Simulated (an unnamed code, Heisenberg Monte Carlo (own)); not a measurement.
**From J_ij to an ordering temperature, by hand: VF3**

The couplings of VF3 come from one DFT run. What ordering temperature do they give in mean field, and can the program's values be reproduced by hand?

Program: the unnamed code. Level of theory: PBEsol with U = 3.2 eV on V d; plane-wave spin-polarised DFT, collinear, default PAW files, exchange couplings from one run's states. Results are calculated unless marked as measured.

In doubt: couplings from runs with rigid moments are approximate, which bears on exchange couplings and what follows from them.

## 1. Set-up

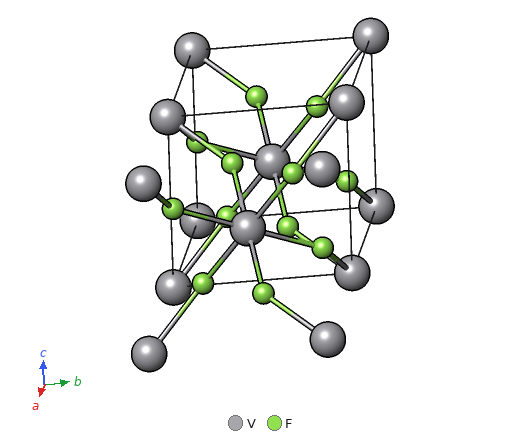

The cell as given, slightly off an axis (vanadium grey, fluorine green). 2×1×1 cells are drawn. Bonds to atoms that aren't drawn are left out. Some periodic images of atoms are drawn too.

As a file:

```cif
data_structure
_symmetry_space_group_name_H-M 'P-1'
_symmetry_Int_Tables_number 2
_cell_length_a 5.0520
_cell_length_b 5.0587
_cell_length_c 5.3024
_cell_angle_alpha 62.153
_cell_angle_beta 62.094
_cell_angle_gamma 60.485
_cell_volume 99.16
loop_
_atom_site_label
_atom_site_type_symbol
_atom_site_symmetry_multiplicity
_atom_site_Wyckoff_symbol
_atom_site_fract_x
_atom_site_fract_y
_atom_site_fract_z
_atom_site_occupancy
V1 V 1 h 0.50000 0.50000 0.50000 1
V2 V 1 a 0.00000 0.00000 0.00000 1
F1 F 2 i 0.75817 0.12438 0.74724 1
F2 F 2 i 0.86893 0.62981 0.25117 1
F3 F 2 i 0.37398 0.74203 0.75383 1
```

## 2. What the run gave

Contents of input.yaml:

```yaml
crystal:
  lattice:
    - [5.0519641509, 0.0, 0.0]
    - [2.4921548904, 4.402230155, 0.0]
    - [2.481607343, 1.4412332161, 4.4586518345]
  atoms:
    - { symbol: V, position: [0.5, 0.5, 0.5], spin: 1.5 }
    - { symbol: V, position: [0.0, 0.0, 0.0], spin: 1.5 }
    - { symbol: F, position: [0.75817497, 0.12438178, 0.74723649] }
    - { symbol: F, position: [0.86893019, 0.62981377, 0.25116596] }
    - { symbol: F, position: [0.37397564, 0.74202709, 0.75383495] }
    - { symbol: F, position: [0.24182503, 0.87561822, 0.25276351] }
    - { symbol: F, position: [0.13106981, 0.37018623, 0.74883404] }
    - { symbol: F, position: [0.62602436, 0.25797291, 0.24616505] }
magnetization:
  spin_polarized: true
kpoints:
  mp_grid: { grid: [8, 8, 8] }
  band_path:
    path:
      - [0.0, 0.0, 0.0]
      - [0.0, 0.0, -0.5]
      - [0.0, -0.5, 0.0]
      - [0.0, 0.0, 0.0]
      - [-0.5, 0.0, 0.0]
      - [-0.5, -0.5, -0.5]
      - [0.0, 0.0, 0.0]
    npoints: 11
hamiltonian:
  xc: pbesol
  hubbard:
    sites: [{ species: V, l: d, u_eff: 3.2, starting_ns: occupation_matrices }]
    projectors: ortho-atomic
scf:
  occupations: { method: fermi_dirac, width: 0.05 }
  lower_state_search: "off"
output:
  write_bands: true
  eigenstates:
    nscf_kmesh: { grid: [10, 10, 10] }
    top_band: c68
    exchange_couplings: { magnetic: [{ species: V }] }
checkpoint:
  read: ground.run
```

On the command line:

```sh
$ dft run input.yaml --threads 4 --pin off --max-ram 8192MiB --backend cpu --events-out ev --progress --plain --runs-dir out
```

Numbers of over 12 decimals in the logs are rounded to 6 here.

What it wrote:

```text
[...]
k-point 0 ↑: bands = [... 30 lower, 1.6849, 1.7482, 3.4162, 3.5159, 4.6363, 4.8562, 6.4897, 7.2449, ... 6 higher]
  k-point 1 ↑: bands = [... 30 lower, 1.6912, 1.7600, 3.5507, 3.6360, 4.6467, 4.8505, 6.5244, 7.2109, ... 6 higher]
  k-point 2 ↑: bands = [... 30 lower, 1.6989, 1.7416, 3.8489, 3.9087, 4.6471, 4.8104, 6.6107, 7.1182, ... 6 higher]
  k-point 259 ↓: bands = [... 30 lower, 1.6918, 1.7037, 8.1364, 8.1489, 9.3096, 9.3240, 9.3413, 9.3445, ... 6 higher]
Occupation matrices written to <dir>
[key lines of the parts left out:]
SCF converged after 10 iterations
Magnetization: 4.0000 μB (36.0000 up, 32.0000 down)
Free energy (F): -10575.659230 eV
Fermi energy:    5.687167 eV
```

It took 4.2 min on 4 threads of Arm Neoverse V2, shared host; peak memory 4.2 GiB.

No rotation is typed; constrained moments failed or did not fit here, and the run fell back to rigid ones.

This run about the ferromagnetic state, at rigid moments, gave the couplings below. The convention is E = −Σ J_ij e_i·e_j over ordered pairs of unit vectors, so every pair counts twice and J > 0 favours parallel moments. The V atoms that carry the moments see the same couplings, so one of them stands for all; s is +1 for neighbours whose moment is parallel in this state and −1 for opposed ones.

```tsv
distance (Å)	neighbours z	s	J (meV)
3.68	2	+1	1.58
3.68	2	+1	1.66
3.68	2	+1	0.431
5.05	2	+1	-0.00945
5.06	2	+1	-0.0192
5.09	2	+1	-0.0169
```

Shells beyond 5.09 Å are left out: from this cut on the running sum stays, over the next shells, within 2.5 % of the sum out to 11.9 Å, so closeness to the program's value is partly built in; the exercise shows the formula.

## 3. Mean-field temperature

Replace the neighbours of one spin by their thermal mean, ⟨e_j⟩ = s_j m ẑ. Since each pair enters the energy twice, the spin feels E = −h e_z with h = 2 J₀ m and J₀ = Σ z s J. A classical unit vector in this field has m = L(h/k_BT), and the Langevin function starts as L(x) ≈ x/3. A solution with m ≠ 0 first appears where 2 J₀/(3 k_BT) = 1.

| distance (Å) | z × s × J | term (meV) | running J₀ (meV) | 2 J₀/3k_B (K) |
| --- | --- | --- | --- | --- |
| 3.68 | 2 × (+1) × (1.58) | 3.16 | 3.16 | 24.4 |
| 3.68 | 2 × (+1) × (1.66) | 3.32 | 6.48 | 50.1 |
| 3.68 | 2 × (+1) × (0.431) | 0.862 | 7.34 | 56.8 |
| 5.05 | 2 × (+1) × (-0.00945) | -0.0189 | 7.32 | 56.7 |
| 5.06 | 2 × (+1) × (-0.0192) | -0.0384 | 7.28 | 56.4 |
| 5.09 | 2 × (+1) × (-0.0169) | -0.0338 | 7.25 | 56.1 |

With k_B = 0.08617 meV/K: T = 2 × 7.251 / (3 × 0.08617) = 56.1 K. The program, summing all shells, gives 54.6 K.

## 4. A check against total energies

The energy of a collinear order is −Σ z s J a spin, with the signs s of that order. Summed by program over every pair out to 11.9 Å, against the free energies of self-consistent runs at a smearing of 0.05 eV (meV a magnetic atom, above «ferro ++»; q in fractions of the reciprocal vectors of the smallest cell):

| typed order | from the couplings | self-consistent | largest moment (μB) |
| --- | --- | --- | --- |
| antiferro q=(1/2,1/2,0) +−−+ | 1.36 | 1.30 | 1.52 |
| antiferro q=(1/2,1/2,1/2) +−+− | 7.04 | 6.73 | 1.51 |
| antiferro q=(0,1/2,0) +−+− | 7.01 | 6.73 | 1.51 |
| antiferro q=(0,0,1/2) +−+− | 6.99 | 6.74 | 1.51 |
| antiferro +− | 14.7 | 11.9 | 1.50 |

## 5. Results

| Quantity | Value |
| --- | --- |
| J₀ from the table | 7.25 meV |
| mean-field temperature by hand | 56.1 K |
| mean-field temperature of the program | 54.6 K |

In words: The table gives J₀ = 7.25 meV and a mean-field temperature of 56.1 K, 2.7 % from the program's value. Summed by distance, the neighbours at 3.68 Å support the order most, with 7.34 meV. The couplings miss the energies of the other orders by up to 23 %; leaving out the last 1 Å of pairs moves the sums by under 0.01 meV. Fluctuations lower the estimate: 31.6 K by Tyablikov, 35.3 K by Monte Carlo (own code), smoothed heat-capacity peak and 38.7 K by its susceptibility peak, against 54.6 K in mean field.

To bear in mind: In sibling runs with other settings (the Hubbard U; 3 of 3 at rigid moments) the mean-field temperature, where this order stays the lowest by its couplings, runs from 91.3 to 453 K. This exercise is set only for crystals whose listed pairs give the program's mean-field value within 4 %, so that agreement is no test of the method. Temperatures are for classical spins of fixed length. Couplings at rigid moments can miss size and sign. The cell is a computed entry of a database, at its computed volume; whether it is the phase that this substance takes at low temperature was not checked, so the results belong to this structure alone. The program's own search for lower states was off in the run that this rests on.

[Logs and program files are shortened in this print: banners, set-up blocks, solver, clock and traceback lines can be left out without a mark of their own.]

[Logs are printed without paths, hosts, clocks, repeated set-up lines and the standing remarks that a program may print on its own settings, such as how far it seeks lower states.]

[Hosts, paths, dates, database ids (printed as entryN), source tags and the programs' standing remarks are cut or masked in the printed files.]

[Where a cell is said to come from a database of computed structures, the database is the Materials Project.]
